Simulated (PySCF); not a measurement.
# Run report: SiH₂O₂F (charge −1), single-point calculation

- system: SiH₂O₂F, charge −1
- method: RPA (PBE)/aug-cc-pVDZ, RKS (PySCF 2.14.0)

The geometry is that of the parent species in another charge or spin state. The geometry comes from this level: PBE0-D4/def2-TZVP.

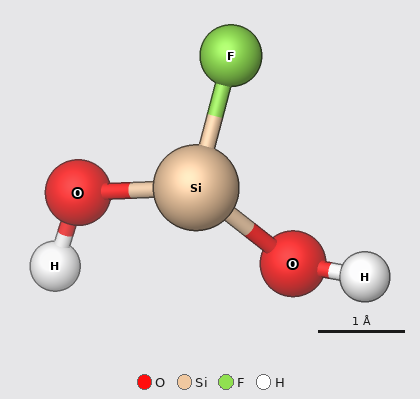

**Figure 1.** The structure (ball-and-stick view, seen at a tilt). Bond lengths as drawn: F–Si 1.59 Å, H–O 0.96 Å and O–Si 1.63 to 1.64 Å.

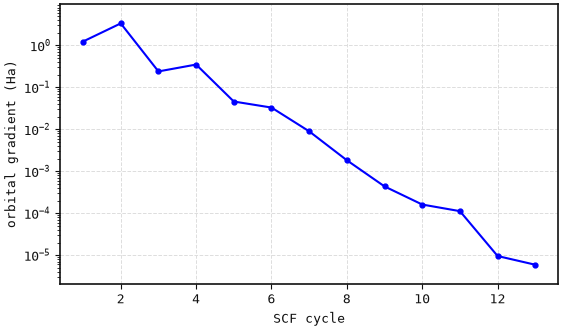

**Figure 2.** Convergence of the self-consistent field: orbital gradient against the SCF cycle. The residual comes down, with one marked jump up, by a factor of about 2.5, at step 2.

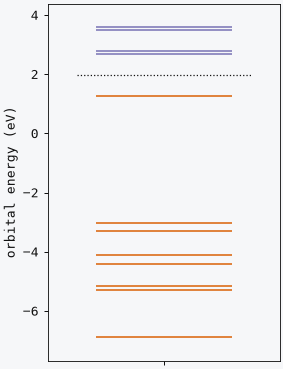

**Figure 3.** Orbital energies near the frontier (SCF reference); the dotted line parts filled from empty levels, and levels within 0.02 eV of each other stand side by side. Highest filled 1.26 eV, lowest empty 2.68 eV, 1.42 eV apart.

These pictures come from the run below.

Input (job.py):
```python
from pyscf import gto, dft
from pyscf.gw.rpa import RPA

molecule = gto.Mole()
molecule.atom = '''
O     -1.676754     1.950197    -1.183535
Si     0.723576     0.049511    -0.843763
O      0.654412    -1.059569     2.047329
F      0.301222    -2.142760    -2.865392
H     -1.987236     3.134678     0.153257
H      2.064148    -2.053376     2.604987
'''
molecule.charge = -1
molecule.verbose = 4
molecule.spin = 0
molecule.basis = 'aug-cc-pvdz'
molecule.max_memory = 1860
molecule.unit = 'bohr'
molecule.build()

mf = dft.RKS(molecule, xc='pbe')
mf.conv_tol = 1e-10
mf.grids.level = 5
mf.kernel()
if not mf.converged:
    mf = mf.newton().run(mf.mo_coeff, mf.mo_occ)

rpa = RPA(mf, frozen=8)
rpa.kernel()
e_exx = mf.to_hf().energy_tot(mf.make_rdm1())
etot = e_exx + rpa.e_corr
print('E(%s) = %.9f' % ('PBE', etot))
```

Launched with:
```bash
OMP_NUM_THREADS=1 python job.py
```

The program's output:
```
PySCF version 2.14.0

[INPUT] num. atoms = 6
[INPUT] num. electrons = 42
[INPUT] charge = -1
[INPUT] spin (= nelec alpha-beta = 2S) = 0
[INPUT] symmetry False subgroup None
[INPUT] Mole.unit = bohr
[INPUT] Symbol           X                Y                Z      unit          X                Y                Z       unit  Magmom
[INPUT]  1 O     -0.887300005119   1.031999809205  -0.626299750326 AA   -1.676754000000   1.950197000000  -1.183535000000 Bohr   0.0
[INPUT]  2 Si     0.382899929569   0.026200092890  -0.446500151017 AA    0.723576000000   0.049511000000  -0.843763000000 Bohr   0.0
[INPUT]  3 O      0.346299916953  -0.560699768197   1.083399850056 AA    0.654412000000  -1.059569000000   2.047329000000 Bohr   0.0
[INPUT]  4 F      0.159399817828  -1.133899760471  -1.516300146752 AA    0.301222000000  -2.142760000000  -2.865392000000 Bohr   0.0
[INPUT]  5 H     -1.051600003920   1.658800161172   0.081100111814 AA   -1.987236000000   3.134678000000   0.153257000000 Bohr   0.0
[INPUT]  6 H      1.092300081566  -1.086599784650   1.378499755143 AA    2.064148000000  -2.053376000000   2.604987000000 Bohr   0.0

nuclear repulsion = 177.531825561362
number of shells = 42
number of NR pGTOs = 177
number of NR cGTOs = 114
basis = aug-cc-pvdz
ecp = {}

******** <class 'pyscf.dft.rks.RKS'> ********
method = RKS
initial guess = minao
damping factor = 0
level_shift factor = 0
DIIS = <class 'pyscf.scf.diis.CDIIS'>
diis_start_cycle = 1
diis_space = 8
diis_damp = 0
SCF conv_tol = 1e-10
SCF conv_tol_grad = None
SCF max_cycles = 50
direct_scf = True
direct_scf_tol = 1e-13
XC library pyscf.dft.libxc version 7.0.0
    S. Lehtola, C. Steigemann, M. J.T. Oliveira, and M. A.L. Marques.,  SoftwareX 7, 1–5 (2018)
XC functionals = pbe
    J. P. Perdew, K. Burke, and M. Ernzerhof.,  Phys. Rev. Lett. 77, 3865 (1996)
    J. P. Perdew, K. Burke, and M. Ernzerhof.,  Phys. Rev. Lett. 78, 1396 (1997)
    J. P. Perdew, K. Burke, and M. Ernzerhof.,  Phys. Rev. Lett. 77, 3865 (1996)
    J. P. Perdew, K. Burke, and M. Ernzerhof.,  Phys. Rev. Lett. 78, 1396 (1997)
radial grids:
    Treutler-Ahlrichs [JCP 102, 346 (1995); DOI:10.1063/1.469408] (M4) radial grids

becke partition: Becke, JCP 88, 2547 (1988); DOI:10.1063/1.454033
pruning grids: <function nwchem_prune>
grids dens level: 5
symmetrized grids: False
atomic radii adjust function: <function treutler_atomic_radii_adjust>
small_rho_cutoff = 0
Set gradient conv threshold to 1e-05
Initial guess from minao.
tot grids = 220472
init E= -541.13858720849
  HOMO = -0.189685780271861  LUMO = -0.0404777641282097  gap/eV = 4.06016
cycle= 1 E= -540.433749130853  delta_E= 0.705  |g|= 1.24  |ddm|= 3.24
  HOMO = 0.119662909420456  LUMO = 0.138805329448169  gap/eV = 0.52089
cycle= 2 E= -538.037467441894  delta_E=  2.4  |g|= 3.35  |ddm|= 24.6
  HOMO = 0.017697230494262  LUMO = 0.0900965088343302  gap/eV = 1.97008
cycle= 3 E= -540.733786246766  delta_E= -2.7  |g|= 0.24  |ddm|= 24.6
  HOMO = 0.0659577225919596  LUMO = 0.10920110364089  gap/eV = 1.17671
cycle= 4 E= -540.718099039737  delta_E= 0.0157  |g|= 0.35  |ddm|= 2.77
  HOMO = 0.0457097624841261  LUMO = 0.100680580235668  gap/eV = 1.49583
cycle= 5 E= -540.751211824341  delta_E= -0.0331  |g|= 0.046  |ddm|= 1.68
  HOMO = 0.0497631847025373  LUMO = 0.100433382250042  gap/eV = 1.37881
cycle= 6 E= -540.751506013926  delta_E= -0.000294  |g|= 0.033  |ddm|= 0.398
  HOMO = 0.0468773398144364  LUMO = 0.0991728769958523  gap/eV = 1.42303
cycle= 7 E= -540.751903380896  delta_E= -0.000397  |g|= 0.00896  |ddm|= 0.174
  HOMO = 0.046353806961009  LUMO = 0.098650012732192  gap/eV = 1.42305
cycle= 8 E= -540.751919727209  delta_E= -1.63e-05  |g|= 0.00183  |ddm|= 0.0204
  HOMO = 0.0461767502401855  LUMO = 0.0985243728702917  gap/eV = 1.42445
cycle= 9 E= -540.751920854571  delta_E= -1.13e-06  |g|= 0.000435  |ddm|= 0.00689
  HOMO = 0.046127478077004  LUMO = 0.0984709744142568  gap/eV = 1.42434
cycle= 10 E= -540.751920903925  delta_E= -4.94e-08  |g|= 0.000161  |ddm|= 0.00227
  HOMO = 0.0461438795999802  LUMO = 0.0984768408798268  gap/eV = 1.42405
cycle= 11 E= -540.751920909118  delta_E= -5.19e-09  |g|= 0.000112  |ddm|= 0.00118
  HOMO = 0.0461336164877331  LUMO = 0.0984730999913756  gap/eV = 1.42423
cycle= 12 E= -540.751920913631  delta_E= -4.51e-09  |g|= 9.54e-06  |ddm|= 0.000645
  HOMO = 0.046132537107936  LUMO = 0.0984720558233787  gap/eV = 1.42423
cycle= 13 E= -540.751920913652  delta_E= -2.08e-11  |g|= 5.91e-06  |ddm|= 5.73e-05
  HOMO = 0.0461336371852905  LUMO = 0.0984724967079926  gap/eV = 1.42421
Extra cycle  E= -540.751920913627  delta_E= 2.5e-11  |g|= 1.14e-05  |ddm|= 7.29e-05
converged SCF energy = -540.751920913627

******** <class 'pyscf.gw.rpa.RPA'> ********
method = RPA
nocc = 13  nmo = 106
frozen orbitals = 8
mem_avail = 1528.43  mem_blk = 0.10  auxlen = 354

******** <class 'pyscf.df.df.DF'> ********
auxbasis = auxmol.basis = {'Si': 'aug-cc-pvdz-ri', 'F': 'aug-cc-pvdz-ri', 'O': 'aug-cc-pvdz-ri', 'H': 'aug-cc-pvdz-ri'}
Lowest orbital energy difference:  5.2339e-02
E(RPA) = -540.439125375859  E_corr = -1.07904946431943  E_hf = -539.36007591154
E(PBE) = -540.436007963
```

Results in brief:

```json
{"quantity": "outcome", "value": "converged"}
{"quantity": "total energy", "value": "−540.436008 hartree"}
{"quantity": "SCF energy", "value": "−540.751921 hartree"}
{"quantity": "correlation energy", "value": "−1.079049 hartree"}
{"quantity": "basis functions", "value": "114"}
{"quantity": "HOMO of the SCF reference", "value": "1.26 eV"}
{"quantity": "LUMO of the SCF reference", "value": "2.68 eV"}
{"quantity": "hardware", "value": "1 thread of Intel Xeon @ 2.70GHz, 189 GiB of memory available, shared host"}
{"quantity": "wall time", "value": "34 s"}
{"quantity": "peak memory", "value": "0.61 GiB"}
```

Remarks:

Also noted for this run: dipole of an ion depends on the origin.
